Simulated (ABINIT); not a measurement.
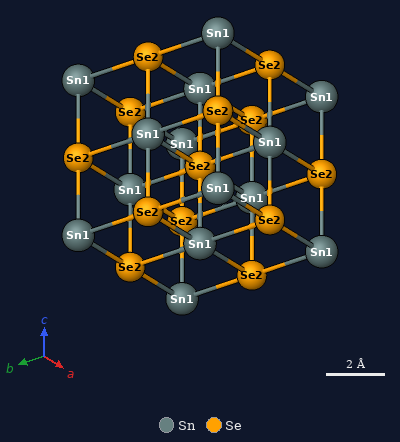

The structure as given in the input (ball-and-stick view of the cell 4 times as large as that of the calculation, set on its symmetry axes, seen at an oblique angle; atoms are numbered from 1 in the order of the input). An atom can appear more than once, as a periodic image.

Run report: SnSe, geometry relaxation (part 1 of 3)

The run: geometry relaxation of SnSe (Fm-3m, 2 atoms in the cell). Method and program: Kohn-Sham DFT of a periodic cell, LDA, HGH LDA, no spin polarisation (ABINIT 10.8.3).

The structure derives from an entry of the Crystallography Open Database.

### The input
```
pp_dirpath "./"
pseudos "Sn.hgh, Se.hgh"

acell 8.044153707 8.044153707 8.044153707
rprim
     0.0000000000     0.7071067812     0.7071067812
     0.7071067812     0.0000000000     0.7071067812
     0.7071067812     0.7071067812     0.0000000000
ntypat 2
znucl 50 34
natom 2
typat 1 2
chkprim 0
chksymtnons 0
tolsym 1.0e-6
xred
            0.0            0.0            0.0
            1/2            1/2            1/2

ecut 27.0
ecutsm 0.5

kptopt 1
ngkpt 6 6 6
nshiftk 1
shiftk 0.0 0.0 0.0

ixc 7

nband 9
occopt 3
tsmear 0.05 eV

nstep 80
tolvrs 1.0e-12

iomode 3
prteig 0
prtebands 0
prtwf 0
prtden 0

ionmov 2
optcell 2
ntime 50
tolmxf 2.0e-5
dilatmx 1.08
```

Hardware: 1 thread of Arm Neoverse V2, 24 GiB of memory available, shared host.

Run as:
```bash
abinit run.abi > log 2>&1
```

### Log
```
.Version 10.8.3 of ABINIT
 Symmetries : space group Fm -3 m (#225); Bravais cF (face-center cubic)
================================================================================
 Values of the parameters that define the memory need of the present run
     intxc =       0    ionmov =       2      iscf =       7    lmnmax =       6
     lnmax =       6     mgfft =      45  mpssoang =       3    mqgrid =    3001
     natom =       2  nloc_mem =       1    nspden =       1   nspinor =       1
    nsppol =       1      nsym =      48    n1xccc =       0    ntypat =       2
    occopt =       3   xclevel =       1
       mpw =        3118          nfft =       91125          nkpt =          16
================================================================================
================================================================================

--------------------------------------------------------------------------------
------------- Echo of variables that govern the present computation ------------
--------------------------------------------------------------------------------
 -outvars: echo values of preprocessed input variables --------
            acell      8.0441537070E+00  8.0441537070E+00  8.0441537070E+00 Bohr
              amu      1.18710000E+02  7.89600000E+01
          chkprim           0
      chksymtnons           0
          dilatmx      1.08000000E+00
             ecut      2.70000000E+01 Hartree
           ecutsm      5.00000000E-01 Hartree
           ionmov           2
              ixc           7
         kptrlatt        6    0    0      0    6    0      0    0    6
          kptrlen      4.82649222E+01
            natom           2
            nband           9
            ngfft          45      45      45
             nkpt          16
            nstep          80
             nsym          48
            ntime          50
           ntypat           2
           occopt           3
          optcell           2
           prtden           0
        prtebands           0
           prteig           0
            prtwf           0
            rprim      0.0000000000E+00  7.0710678120E-01  7.0710678120E-01
                       7.0710678120E-01  0.0000000000E+00  7.0710678120E-01
                       7.0710678120E-01  7.0710678120E-01  0.0000000000E+00
          spgroup         225
           tolmxf      2.00000000E-05
           tolsym      1.00000000E-06
           tolvrs      1.00000000E-12
           tsmear      1.83746611E-03 Hartree
            typat      1  2
           xangst      0.0000000000E+00  0.0000000000E+00  0.0000000000E+00
                       3.0099999980E+00  3.0099999980E+00  3.0099999980E+00
            xcart      0.0000000000E+00  0.0000000000E+00  0.0000000000E+00
                       5.6880756352E+00  5.6880756352E+00  5.6880756352E+00
             xred      0.0000000000E+00  0.0000000000E+00  0.0000000000E+00
                       5.0000000000E-01  5.0000000000E-01  5.0000000000E-01
            znucl       50.00000   34.00000

================================================================================

 chkinp: Checking input parameters for consistency.

================================================================================
== DATASET  1 ==================================================================

--- !DatasetInfo
iteration_state: {dtset: 1, }
dimensions: {natom: 2, nkpt: 16, mband: 9, nsppol: 1, nspinor: 1, nspden: 1, mpw: 3118, }
cutoff_energies: {ecut:  27.0, pawecutdg:  -1.0, }
electrons: {nelect:   1.00000000E+01, charge:   0.00000000E+00, occopt:   3.00000000E+00, tsmear:   1.83746611E-03, }
meta: {optdriver: 0, ionmov: 2, optcell: 2, iscf: 7, paral_kgb: 0, }
...

 Exchange-correlation functional for the present dataset will be:
  LDA: Perdew-Wang 92 LSD fit to Ceperley-Alder data - ixc=7
  J.P.Perdew and Y.Wang, PRB 45, 13244 (1992)

 Real(R)+Recip(G) space primitive vectors, cartesian coordinates (Bohr,Bohr^-1):
 R(1)=  0.0000000  5.6880756  5.6880756  G(1)= -0.0879032  0.0879032  0.0879032
 R(2)=  5.6880756  0.0000000  5.6880756  G(2)=  0.0879032 -0.0879032  0.0879032
 R(3)=  5.6880756  5.6880756  0.0000000  G(3)=  0.0879032  0.0879032 -0.0879032
 Unit cell volume ucvol=  3.6806632E+02 bohr^3
 Angles (23,13,12)=  6.00000000E+01  6.00000000E+01  6.00000000E+01 degrees

 getcut: wavevector=  0.0000  0.0000  0.0000  ngfft=  45  45  45
         ecut(hartree)=     31.493   => boxcut(ratio)=   2.16522

--- Pseudopotential description ------------------------------------------------
- pspini: atom type   1  psp file is ./Sn.hgh
  50.00000   4.00000     10605                znucl, zion, pspdat
    3    1    2    0      2001   0.00000      pspcod,pspxc,lmax,lloc,mmax,r2well

 pspatm : COMMENT -
  the projectors are not normalized,
  so that the KB energies are not consistent with
  definition in PRB44, 8503 (1991).
  However, this does not influence the results obtained hereafter.

- pspini: atom type   2  psp file is ./Se.hgh
  34.00000   6.00000     10605                znucl, zion, pspdat
    3    1    2    0      2001   0.00000      pspcod,pspxc,lmax,lloc,mmax,r2well

 pspatm : COMMENT -
  the projectors are not normalized,
  so that the KB energies are not consistent with
  definition in PRB44, 8503 (1991).
  However, this does not influence the results obtained hereafter.

   3.50861101E+02                                ecore*ucvol(ha*bohr**3)
--------------------------------------------------------------------------------

================================================================================

=== [ionmov= 2] Broyden-Fletcher-Goldfarb-Shanno method (forces)
================================================================================

--- Iteration: ( 1/50) Internal Cycle: (1/1)
--------------------------------------------------------------------------------

---SELF-CONSISTENT-FIELD CONVERGENCE--------------------------------------------

--- !BeginCycle
iteration_state: {dtset: 1, itime: 1, icycle: 1, }
solver: {iscf: 7, nstep: 80, nline: 4, wfoptalg: 0, }
tolerances: {tolvrs: 1.00E-12, }
...

     iter   Etot(hartree)      deltaE(h)  residm     vres2
 ETOT  1  -13.078259395924    -1.308E+01 4.744E-02 1.430E+02
 ETOT  2  -13.096294372697    -1.803E-02 2.138E-03 8.756E+00
 ETOT  3  -13.097370454356    -1.076E-03 2.105E-04 6.130E-01
 ETOT  4  -13.097437563092    -6.711E-05 4.226E-04 3.723E-03
 ETOT  5  -13.097437792486    -2.294E-07 4.682E-05 9.428E-05
 ETOT  6  -13.097437798730    -6.244E-09 1.712E-04 1.468E-06
 ETOT  7  -13.097437798851    -1.213E-10 1.412E-05 2.179E-08
 ETOT  8  -13.097437798853    -2.405E-12 4.951E-05 1.588E-11
 ETOT  9  -13.097437798853     4.956E-13 3.748E-06 1.778E-12
 ETOT 10  -13.097437798853    -1.883E-13 1.301E-05 3.299E-16

 At SCF step   10       vres2   =  3.30E-16 < tolvrs=  1.00E-12 =>converged.

 Cartesian components of stress tensor (hartree/bohr^3)
  sigma(1 1)=  1.27109067E-04  sigma(3 2)=  0.00000000E+00
  sigma(2 2)=  1.27109067E-04  sigma(3 1)=  0.00000000E+00
  sigma(3 3)=  1.27109067E-04  sigma(2 1)=  0.00000000E+00

--- !ResultsGS
iteration_state: {dtset: 1, itime: 1, icycle: 1, }
comment   : Summary of ground state results
lattice_vectors:
- [  0.0000000,   5.6880756,   5.6880756, ]
- [  5.6880756,   0.0000000,   5.6880756, ]
- [  5.6880756,   5.6880756,   0.0000000, ]
lattice_lengths: [   8.04415,    8.04415,    8.04415, ]
lattice_angles: [ 60.000,  60.000,  60.000, ] # degrees, (23, 13, 12)
lattice_volume:   3.6806632E+02
convergence: {deltae: -1.883E-13, res2:  3.299E-16, residm:  1.301E-05, diffor: null, }
etotal    :  -1.30974378E+01
entropy   :   0.00000000E+00
fermie    :   1.14921542E-01
cartesian_stress_tensor: # hartree/bohr^3
- [  1.27109067E-04,   0.00000000E+00,   0.00000000E+00, ]
- [  0.00000000E+00,   1.27109067E-04,   0.00000000E+00, ]
- [  0.00000000E+00,   0.00000000E+00,   1.27109067E-04, ]
pressure_GPa:  -3.7397E+00
xred      :
- [  0.0000E+00,   0.0000E+00,   0.0000E+00, Sn]
- [  5.0000E-01,   5.0000E-01,   5.0000E-01, Se]
cartesian_forces: # hartree/bohr
- [ -0.00000000E+00,  -0.00000000E+00,  -0.00000000E+00, ]
- [ -0.00000000E+00,  -0.00000000E+00,  -0.00000000E+00, ]
force_length_stats: {min:   0.00000000E+00, max:   0.00000000E+00, mean:   0.00000000E+00, }
...

 Integrated electronic density in atomic spheres:
 ------------------------------------------------
 Atom  Sphere_radius  Integrated_density
    1        2.00000          1.01665109
    2        2.00000          3.22240515

---OUTPUT-----------------------------------------------------------------------

 Cartesian coordinates (xcart) [bohr]
  0.00000000000000E+00  0.00000000000000E+00  0.00000000000000E+00
  5.68807563523482E+00  5.68807563523482E+00  5.68807563523482E+00
 Reduced coordinates (xred)
  0.00000000000000E+00  0.00000000000000E+00  0.00000000000000E+00
  5.00000000000000E-01  5.00000000000000E-01  5.00000000000000E-01
 Cartesian forces (fcart) [Ha/bohr]; max,rms= 0.00000E+00 0.00000E+00 (free atoms)
 -0.00000000000000E+00 -0.00000000000000E+00 -0.00000000000000E+00
 -0.00000000000000E+00 -0.00000000000000E+00 -0.00000000000000E+00
 Gradient of E wrt nuclear positions in reduced coordinates (gred)
  0.00000000000000E+00  0.00000000000000E+00  0.00000000000000E+00
  0.00000000000000E+00  0.00000000000000E+00  0.00000000000000E+00
 Scale of Primitive Cell (acell) [bohr]
  8.04415370700000E+00  8.04415370700000E+00  8.04415370700000E+00
 Real space primitive translations (rprimd) [bohr]
  0.00000000000000E+00  5.68807563523482E+00  5.68807563523482E+00
  5.68807563523482E+00  0.00000000000000E+00  5.68807563523482E+00
  5.68807563523482E+00  5.68807563523482E+00  0.00000000000000E+00
 Unitary Cell Volume (ucvol) [Bohr^3]=  3.68066323855860E+02
 Angles (23,13,12)= [degrees]
  6.00000000000000E+01  6.00000000000000E+01  6.00000000000000E+01
 Lengths [Bohr]
  8.04415370715304E+00  8.04415370715304E+00  8.04415370715304E+00
 Stress tensor in cartesian coordinates (strten) [Ha/bohr^3]
  1.27109067354522E-04  0.00000000000000E+00  0.00000000000000E+00
  0.00000000000000E+00  1.27109067354522E-04  0.00000000000000E+00
  0.00000000000000E+00  0.00000000000000E+00  1.27109067354522E-04
 Total energy (etotal) [Ha]= -1.30974377988530E+01

--- Iteration: ( 2/50) Internal Cycle: (1/1)
--------------------------------------------------------------------------------

---SELF-CONSISTENT-FIELD CONVERGENCE--------------------------------------------

--- !BeginCycle
iteration_state: {dtset: 1, itime: 2, icycle: 1, }
solver: {iscf: 7, nstep: 80, nline: 4, wfoptalg: 0, }
tolerances: {tolvrs: 1.00E-12, }
...

     iter   Etot(hartree)      deltaE(h)  residm     vres2
 ETOT  1  -13.097810552796    -1.310E+01 3.146E-03 1.079E+00
 ETOT  2  -13.097916811598    -1.063E-04 1.876E-03 1.464E-01
 ETOT  3  -13.097934824250    -1.801E-05 3.841E-05 1.410E-03
 ETOT  4  -13.097934915964    -9.171E-08 9.693E-06 1.972E-05
 ETOT  5  -13.097934916920    -9.558E-10 9.302E-07 4.549E-08
 ETOT  6  -13.097934916922    -2.101E-12 2.784E-06 7.700E-10
 ETOT  7  -13.097934916922    -1.226E-13 2.045E-07 3.708E-12
 ETOT  8  -13.097934916922     8.171E-14 4.403E-07 1.876E-14

 At SCF step    8       vres2   =  1.88E-14 < tolvrs=  1.00E-12 =>converged.

 Cartesian components of stress tensor (hartree/bohr^3)
  sigma(1 1)=  1.09926730E-04  sigma(3 2)=  0.00000000E+00
  sigma(2 2)=  1.09926730E-04  sigma(3 1)=  0.00000000E+00
  sigma(3 3)=  1.09926730E-04  sigma(2 1)=  0.00000000E+00

--- !ResultsGS
iteration_state: {dtset: 1, itime: 2, icycle: 1, }
comment   : Summary of ground state results
lattice_vectors:
- [  0.0000000,   5.6663855,   5.6663855, ]
- [  5.6663855,   0.0000000,   5.6663855, ]
- [  5.6663855,   5.6663855,   0.0000000, ]
lattice_lengths: [   8.01348,    8.01348,    8.01348, ]
lattice_angles: [ 60.000,  60.000,  60.000, ] # degrees, (23, 13, 12)
lattice_volume:   3.6387175E+02
convergence: {deltae:  8.171E-14, res2:  1.876E-14, residm:  4.403E-07, diffor: null, }
etotal    :  -1.30979349E+01
entropy   :   0.00000000E+00
fermie    :   1.19199674E-01
cartesian_stress_tensor: # hartree/bohr^3
- [  1.09926730E-04,   0.00000000E+00,   0.00000000E+00, ]
- [  0.00000000E+00,   1.09926730E-04,   0.00000000E+00, ]
- [  0.00000000E+00,   0.00000000E+00,   1.09926730E-04, ]
pressure_GPa:  -3.2342E+00
xred      :
- [  0.0000E+00,   0.0000E+00,   0.0000E+00, Sn]
- [  5.0000E-01,   5.0000E-01,   5.0000E-01, Se]
cartesian_forces: # hartree/bohr
- [ -0.00000000E+00,  -0.00000000E+00,  -0.00000000E+00, ]
- [ -0.00000000E+00,  -0.00000000E+00,  -0.00000000E+00, ]
force_length_stats: {min:   0.00000000E+00, max:   0.00000000E+00, mean:   0.00000000E+00, }
...

 Integrated electronic density in atomic spheres:
 ------------------------------------------------
 Atom  Sphere_radius  Integrated_density
    1        2.00000          1.00634111
    2        2.00000          3.24458912

---OUTPUT-----------------------------------------------------------------------

 Cartesian coordinates (xcart) [bohr]
  0.00000000000000E+00  0.00000000000000E+00  0.00000000000000E+00
  5.66638545556371E+00  5.66638545556371E+00  5.66638545556371E+00
 Reduced coordinates (xred)
  0.00000000000000E+00  0.00000000000000E+00  0.00000000000000E+00
  5.00000000000000E-01  5.00000000000000E-01  5.00000000000000E-01
 Cartesian forces (fcart) [Ha/bohr]; max,rms= 0.00000E+00 0.00000E+00 (free atoms)
 -0.00000000000000E+00 -0.00000000000000E+00 -0.00000000000000E+00
 -0.00000000000000E+00 -0.00000000000000E+00 -0.00000000000000E+00
 Gradient of E wrt nuclear positions in reduced coordinates (gred)
  0.00000000000000E+00  0.00000000000000E+00  0.00000000000000E+00
  0.00000000000000E+00  0.00000000000000E+00  0.00000000000000E+00
 Scale of Primitive Cell (acell) [bohr]
  8.01347916089185E+00  8.01347916089185E+00  8.01347916089185E+00
 Real space primitive translations (rprimd) [bohr]
  0.00000000000000E+00  5.66638545556371E+00  5.66638545556371E+00
  5.66638545556371E+00  0.00000000000000E+00  5.66638545556371E+00
  5.66638545556371E+00  5.66638545556371E+00  0.00000000000000E+00
 Unitary Cell Volume (ucvol) [Bohr^3]=  3.63871748608755E+02
 Angles (23,13,12)= [degrees]
  6.00000000000000E+01  6.00000000000000E+01  6.00000000000000E+01
 Lengths [Bohr]
  8.01347916089185E+00  8.01347916089185E+00  8.01347916089185E+00
 Stress tensor in cartesian coordinates (strten) [Ha/bohr^3]
  1.09926730222420E-04  0.00000000000000E+00  0.00000000000000E+00
  0.00000000000000E+00  1.09926730222420E-04  0.00000000000000E+00
  0.00000000000000E+00  0.00000000000000E+00  1.09926730222421E-04
 Total energy (etotal) [Ha]= -1.30979349169220E+01

 Difference of energy with previous step (new-old):
           Absolute (Ha)=-4.97118E-04
           Relative     =-3.79546E-05

--- Iteration: ( 3/50) Internal Cycle: (1/1)
--------------------------------------------------------------------------------

---SELF-CONSISTENT-FIELD CONVERGENCE--------------------------------------------

--- !BeginCycle
iteration_state: {dtset: 1, itime: 3, icycle: 1, }
solver: {iscf: 7, nstep: 80, nline: 4, wfoptalg: 0, }
tolerances: {tolvrs: 1.00E-12, }
...

     iter   Etot(hartree)      deltaE(h)  residm     vres2
 ETOT  1  -13.095724167033    -1.310E+01 8.599E-06 3.194E+01
 ETOT  2  -13.098806019020    -3.082E-03 7.757E-08 3.291E+00
 ETOT  3  -13.099190997085    -3.850E-04 1.123E-05 3.766E-02
 ETOT  4  -13.099193475833    -2.479E-06 1.082E-07 4.431E-04
 ETOT  5  -13.099193498840    -2.301E-08 2.987E-09 1.359E-06
 ETOT  6  -13.099193498966    -1.257E-10 2.142E-10 8.081E-08
 ETOT  7  -13.099193498973    -7.638E-12 6.200E-11 9.203E-11
 ETOT  8  -13.099193498973     5.560E-13 8.902E-11 4.896E-13

 At SCF step    8       vres2   =  4.90E-13 < tolvrs=  1.00E-12 =>converged.

 Cartesian components of stress tensor (hartree/bohr^3)
  sigma(1 1)= -1.30759004E-05  sigma(3 2)=  0.00000000E+00
  sigma(2 2)= -1.30759004E-05  sigma(3 1)=  0.00000000E+00
  sigma(3 3)= -1.30759004E-05  sigma(2 1)=  0.00000000E+00
```

Time and hardware: the LDA cell relaxation behind this (2 atoms in its input) took 48 s (wall time) on one thread of Arm Neoverse V2. The machine was shared with other jobs, which can slow a run.
